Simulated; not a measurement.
# Ir: electron bands

A slab with the composition Ir, 9.6 Å thick, with a = 2.709 Å and b = 3.831 Å in the plane at 135.0°. The bands below were taken from a PBE calculation with spin–orbit coupling by the program (a plane-wave cutoff of 420 eV and 20 × 20 × 1 k-points). Zero is the Fermi level.

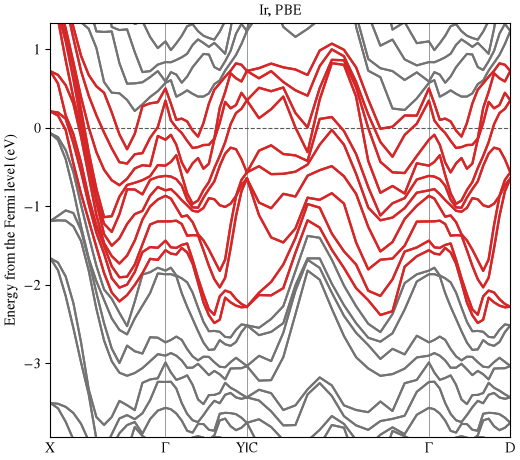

There is no gap: ten bands pass through the Fermi level on the path, each holding both spins. The lowest of them runs from −2.49 eV between Y and Γ (about 40 % of the way from Y) to 0.21 eV at X. Another, higher up, runs from −2.38 eV between Y and Γ (about 40 % of the way from Y) to 0.21 eV at X.

Cost of the run (SCF and bands, PBE, spin-orbit, Ir, 6 atoms, k-mesh 20×20×1, cutoff 420 eV): 8.4 min of wall time on 2 threads of Arm Neoverse V1, shared host.
